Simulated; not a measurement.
# The vacancy V_Cl (site 1) in K2SnCl6 (P2_1/c) at charge +1, part 2 of 2

One charge state (+1) of a vacancy in K2SnCl6 (P2_1/c), run in a cell of 54 host atoms with 1 Cl taken out.

Plane-wave PAW DFT, PBEsol; relaxation and single points of a defect supercell at fixed charge in a uniform background.

So far: The structure; Relaxation, PBEsol.

**2. Relaxation, PBEsol (continued)**

Level of this step: plane-wave PAW DFT, PBEsol; relaxation of all atoms of a defect supercell at fixed charge in a uniform background.

Step by step:

```
step  energy less that of the first step (eV)  largest force component (eV/Å)
   1                                   0.0000                          2.4007
   2                                  -0.7537                          0.5196
   3                                  -1.0453                          0.2470
   4                                  -1.0964                          0.0700
   5                                  -1.1139                          0.0757
   6                                  -1.1257                          0.0376
   7                                  -1.1322                          0.0203
   8                                  -1.1355                          0.0542
   9                                  -1.1370                          0.0349
  10                                  -1.1396                          0.0303
  11                                  -1.1412                          0.1050
  12                                  -1.1441                          0.0572
  13                                  -1.1484                          0.0098
  14                                  -1.1484                          0.0099
  15                                  -1.1485                          0.0663
  16                                  -1.1498                          0.0202
  17                                  -1.1500                          0.0093
  18                                  -1.1502                          0.0065
  19                                  -1.1503                          0.0053
```

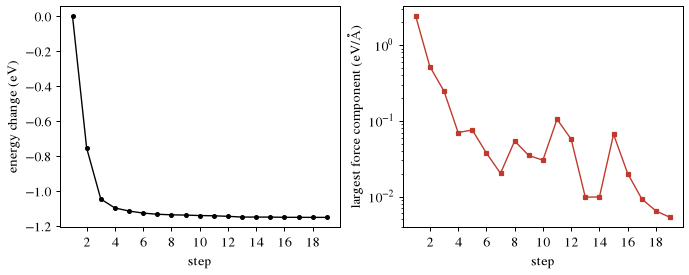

Energy and largest force along the relaxation.

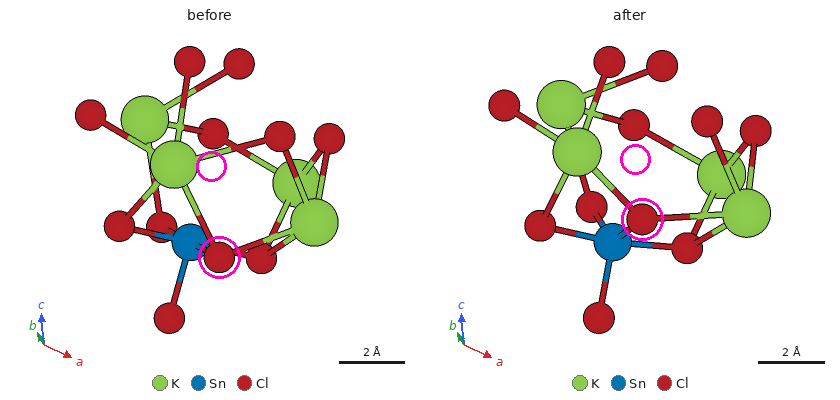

Before and after: the atoms that start within 5 Å of the centre. Cl41, which moves most, is ringed if it is among them. A ring with no atom in it marks the empty centre.

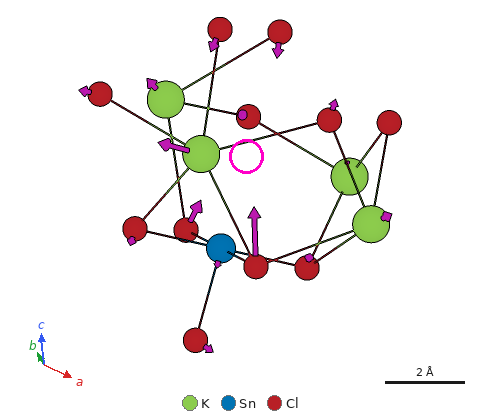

Displacements in the relaxation from the typed sites near the centre, exaggerated, the mean shift taken out; the longest in the cell stands for 1.00 Å. A ring marks the centre wherever it is empty.

The atoms that moved most (Å, from the sites as typed, ahead of the random displacement, the mean shift of all atoms taken out):

| atom | dx | dy | dz | length |
| --- | --- | --- | --- | --- |
| Cl41 | -0.543 | 0.030 | 0.839 | 1.000 |
| K4 | -0.324 | -0.682 | -0.040 | 0.756 |
| K2 | 0.283 | 0.569 | -0.121 | 0.647 |
| Cl22 | 0.068 | -0.105 | 0.513 | 0.528 |
| K11 | 0.322 | 0.116 | -0.240 | 0.418 |
| Cl29 | 0.104 | 0.036 | -0.315 | 0.334 |
| K7 | -0.308 | -0.007 | 0.089 | 0.320 |
| Cl49 | 0.286 | -0.137 | 0.005 | 0.317 |

The largest force component ends at 0.0053 eV/Å, within the tolerance of 0.02 eV/Å. The energy fell by 1.15 eV, counted from the randomly displaced start.

The atoms nearest to the centre after the run:

```csv
atom,distance (Å)
Cl41,2.601
Sn17,2.612
Cl22,2.998
Cl46,3.301
Cl29,3.447
K7,3.509
Cl35,3.527
Cl19,3.580
```

**3. Levels and charges at this geometry**

The relaxed structure is kept and the sampling changed to a 2×2×2 shifted mesh. This run also reports how far each state near the gap is spread.

The sampling is now a 2×2×2 shifted mesh.

qp1.point/input.yaml reads:

```yaml
crystal:
  checkpoint: "../qp1.relax.run"
  host: checkpoint
total_charge: 1
basis:
  ecutwfc: 420
  xc_grid: 2
hamiltonian:
  xc: pbesol
kpoints:
  mp_grid: { grid: [2, 2, 2], shift: [0.5, 0.5, 0.5] }
scf:
  occupations: { method: fermi_dirac, width: 0.01 }
  max_iter: 100
output:
  forces: true
  eigenvalues: true
  charged_corrections:
    epsilon: 2.87
    static_epsilon: [[6.18, 0.0, -0.06], [0.0, 5.71, 0.0], [-0.06, 0.0, 6.23]]
    defect_position: [0.388953, 0.603574, 0.241929]
  eigenstates: { localisation: true }
  populations: true
  band_densities: [{ bands: [v1, v1] }, { bands: [c1, c1] }]
  write_density: true
  write_potential: true
  volumetric_format: npy
  elf: true
checkpoint:
  read: "../qp1.relax.run"
  write: "../qp1.point.run"
  compress: false
  write_wavefunctions: false
  write_every: 100000
```

Launch:

```bash
$ dft run input.yaml --threads 4 --pin off --max-ram 7536MiB --backend cpu --events-out ev --progress --plain --runs-dir out
```

Numbers of over 12 decimals in the logs are rounded to 6 here.

The program printed:

```text
[...]
crystal.checkpoint: the structure is that of <dir>, a `relax` run, at its step 19: its result, under pbesol at a charge of 1 e; 53 atoms read, 0 with a starting moment; crystal.structure_sha256 for this input is
[...]
Crystal: 53 atoms, lattice volume = 1525.918 Å³
Basis set: ecut = 420 eV, 29843 PW (Γ), exchange–correlation on 216×144×162 points (8 copies of the dense FFT grid, shifted against one another)
Bands: 271, of which v1, the nominal top of the filled ones, is band 218 counted from 1 (217 counted from 0)
Symmetry: 1 space group operations
[...]
k-points: 4 of 8 (time reversal used)
[...]
Stability of the state it starts from, as read at its close in the unpolarized treatment: not read negative (Ritz values of 1 − χ₀K, real part plus size of imaginary part, from 1.0 to 1.9, by its mixing steps under no symmetry)
[...]
iter 1 solved again at ethr=9.95e-8 eV; its pass at ethr=3.10e-3 eV (dr2=4.34e-4 eV) is discarded
[...]
SCF iter   5: F=-91100.532009 eV  HF=-91100.532009 eV  |F-HF|=1.03e-9  |Δ(HF+E_count)|=   1.32e-7  Δρ=7.00e-7  dr2=1.22e-8  ethr=2.29e-11  ⟨swp⟩=15.2  Hψ=8855  notcnv=0
SCF 1 converged in 5 iterations: F = -91100.532009 eV  dr2 = 1.22e-8
[...]
SCF converged after 5 iterations
Free energy (F): -91100.532009 eV
[...]
Internal energy: -91100.532009 eV  (E = F + TS)
E sigma→0 (E₀):  -91100.532009 eV
Fermi energy:    2.962858 eV
[...]
--- Forces (eV/Å), atoms counted from 1 ---
  atom   1  K      0.00165371    -0.00023512    -0.00090398
  atom   2  K     -0.00082749     0.00011628    -0.00066836
  [... 1 atom left out ...]
  atom   4  K     -0.00134989     0.00047759    -0.00054795
  [... 2 atoms left out ...]
  atom   7  K      0.00015890    -0.00100727     0.00077310
  [... 9 atoms left out ...]
  atom  17  Sn     0.00411330    -0.00491601     0.00209046
  [... 1 atom left out ...]
  atom  19  Cl    -0.00097145     0.00183192     0.00405890
  [... 2 atoms left out ...]
  atom  22  Cl    -0.00290487     0.00225972    -0.00369555
  [... 6 atoms left out ...]
  atom  29  Cl     0.00205027     0.00076709     0.00151418
  [... 2 atoms left out ...]
  atom  32  Cl    -0.00060624     0.00001248     0.00056318
  [... 2 atoms left out ...]
  atom  35  Cl    -0.00322064    -0.00499795    -0.00107850
  [... 5 atoms left out ...]
  atom  41  Cl    -0.00167334     0.00336398    -0.00067073
  [... 4 atoms left out ...]
  atom  46  Cl    -0.00425911    -0.00227855    -0.00081828
  [... 7 atoms left out ...]
  max |Σ_I F_I| component: 8.36e-6 eV/Å
--- Charged-cell corrections in eV (Makov–Payne, q = +1.000 e, ε = 2.870 of the electrons, [[6.180, 0.000, -0.060], [0.000, 5.710, 0.000], [-0.060, 0.000, 6.230]] with the ions) ---
[...]
E_corr1          = +0.606632  (monopole, q²α_M/2εL)
  F Makov-Payne    = n/a  (the rows are of the electrons' constant alone; dft place-levels tells what screens the charge)
[...]
--- Band table (eV) ---
[...]
[... further k-points left out ...]
--- Löwdin populations: 53 sites ---
  site symbol       q [e]
     0      K      8.2398
     1      K      8.2283
  [... 1 atom left out ...]
     3      K      8.2343
  [... 2 atoms left out ...]
     6      K      8.2315
  [... 9 atoms left out ...]
    16     Sn     12.8218
  [... 1 atom left out ...]
    18     Cl      7.3532
  [... 2 atoms left out ...]
    21     Cl      7.3098
  [... 6 atoms left out ...]
    28     Cl      7.3973
  [... 2 atoms left out ...]
    31     Cl      7.3927
  [... 2 atoms left out ...]
    34     Cl      7.3985
  [... 5 atoms left out ...]
    40     Cl      7.3092
  [... 4 atoms left out ...]
    45     Cl      7.3492
  [... 7 atoms left out ...]
  spilling = 0.004202 (of n_electrons = 436.000000)
--- Band densities, each state counted as filled ---
  window                                       electrons  max residual (eV)  cut levels
  bands: [v1, v1]                               2.000000             3.4e-9           0
  bands: [c1, c1]                               2.000000             1.0e-4           0
```

Wall time 97 s (4 threads of Arm Neoverse V2, shared host); peak memory 5.4 GiB; 6.4 min of CPU time.

Under PBEsol at a 2×2×2 shifted mesh the largest force component on this structure is 0.01 eV/Å.

From eigenstates.tsv, first k-point; energies on the run's zero. The participation number counts the atoms that a state is spread over, of 53; bands count from 0.

```csv
spin,band,energy (eV),occupation,participation,largest share on,share
both,212,1.417,2.00,26.9,Cl51,0.07
both,213,1.432,2.00,25.8,Cl21,0.06
both,214,1.449,2.00,15.9,Cl27,0.11
both,215,1.468,2.00,15.6,Cl26,0.13
both,216,1.493,2.00,12.6,Cl50,0.13
both,217,1.542,2.00,12.1,Cl50,0.16
both,218,4.425,0.00,6.9,Sn17,0.28
both,219,4.687,0.00,27.4,Sn16,0.08
both,220,4.802,0.00,22.7,Sn13,0.11
both,221,5.040,0.00,18.4,Sn13,0.12
both,222,5.074,0.00,24.0,Sn14,0.11
```

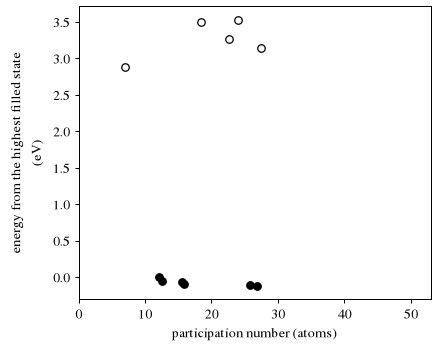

States next to the filling edge at the first k-point: energy against spread. Filled marks are occupied, open marks empty.

Under PBEsol at the first k-point of a 2×2×2 shifted mesh, the highest filled state is spread over 12 of 53 atoms, and the lowest empty one, 2.88 eV above it, is spread over 7 of 53 atoms.

Löwdin populations of the atoms near the centre, and their excess over far atoms of the same element, which can also hold differences between inequivalent host sites (the log counts sites from 0):

```
atom  distance from the centre (Å)  electrons  excess
Cl41                          2.60      7.309  -0.073
Sn17                          2.61     12.822  -0.053
Cl22                          3.00      7.310  -0.072
Cl46                          3.30      7.349  -0.033
Cl29                          3.45      7.397   0.015
  K7                          3.51      8.232  -0.005
Cl35                          3.53      7.399   0.016
Cl19                          3.58      7.353  -0.029
```

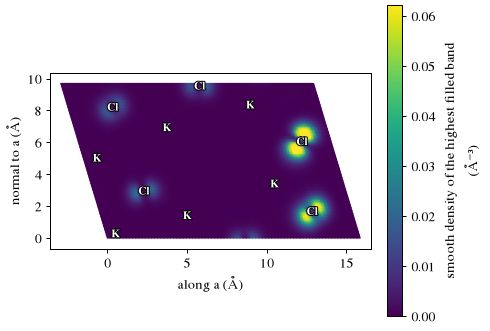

Smooth density of the highest filled band in the ab plane at fractional z = 0.242, through the centre, with atoms of K and Cl within 0.45 Å of it.

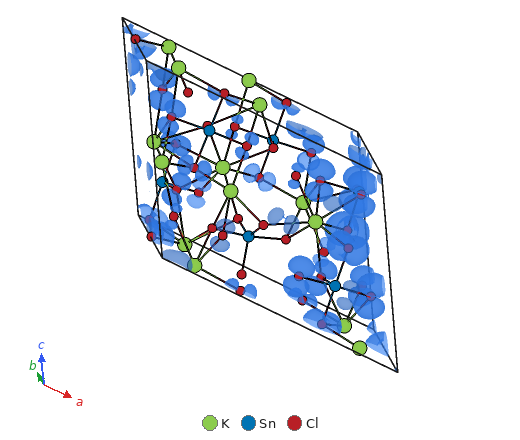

Surface of smooth density of the highest filled band = 0.0054 Å⁻³, which holds about 70 % of the integral of its size.

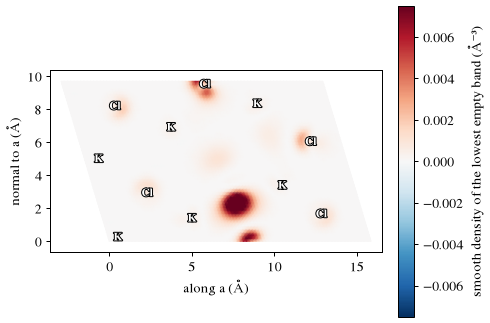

Smooth density of the lowest empty band in the ab plane at fractional z = 0.242, through the centre, with atoms of K and Cl within 0.45 Å of it.

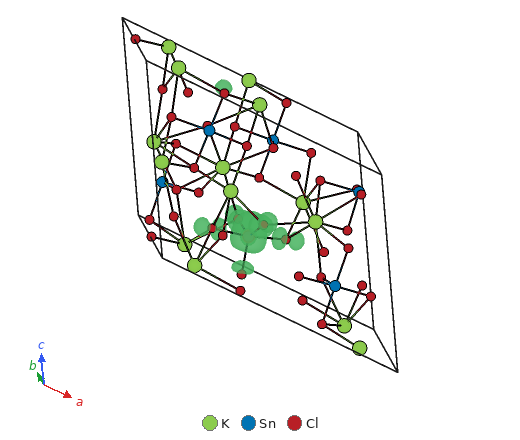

Surfaces of smooth density of the lowest empty band = ±0.034 Å⁻³, which hold about 50 % of the integral of its size. The two colours are the two signs.

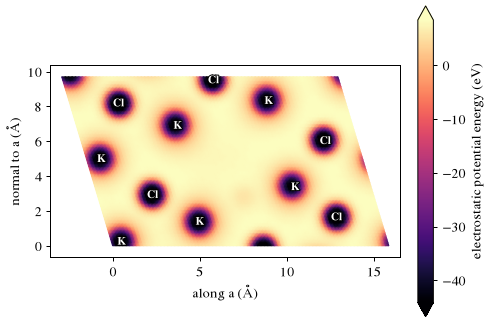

Electrostatic potential energy in the ab plane at fractional z = 0.242, through the centre, with atoms of K and Cl within 0.45 Å of it. With pseudopotentials it is smooth inside the atoms' cores, unlike the true potential.

**4. Results**

```yaml
charge: +1
total_moment: none, the run has no spin polarisation
energy_gained_in_the_first_finished_relaxation_of_this_state_as_set_up: 1.15 eV, from the randomly displaced start
largest_displacement_from_the_ideal_sites: 1.00 Å
atoms_nearest_to_the_centre: Cl 2.60, Sn 2.61, Cl 3.00, Cl 3.30, Cl 3.45, K 3.51, Cl 3.53 Å
highest_filled_state_at_the_first_k_point: spread over 12 of 53 atoms
lowest_empty_state_at_the_first_k_point: 2.88 eV above it, spread over 7 of 53 atoms
```

At charge +1 the cell relaxes by 1.15 eV from its start (a figure that depends in part on that start) in its first finished relaxation; after the last one (PBEsol) atoms stand up to 1.00 Å from the ideal sites; at the first k-point the highest filled state is spread over 12 of 53 atoms and the lowest empty one lies 2.88 eV above it. The energy fell by 1.150 eV from the randomly displaced start; against the sites as typed, Cl41 ends farthest off, by 1.00 Å, once the mean shift is taken out. Atoms in the farther half of the cell moved by 0.12 Å (median): the host may distort by itself, the coarse k-points may move its atoms, or the cell is too small for the defect's strain, so these moves and energies may not be those of an isolated defect. What this leaves open: PBEsol makes the gap too small and tends to spread out bound carriers; spin–orbit coupling, which can matter with heavy atoms, is left out.

[Logs are printed without paths, hosts, clocks, repeated set-up lines and the standing remarks that a program may print on its own settings, such as how far it seeks lower states.]

[Hosts, paths, dates, database ids (printed as entryN), source tags and the programs' standing remarks are cut or masked in the printed files.]

[A defect's name tells the site on which it was built; relaxed atoms can leave that site.]

[For some hosts the program warned that the k-mesh of the response run may be too coarse for force constants and the static dielectric constant; such warnings are not shown here.]
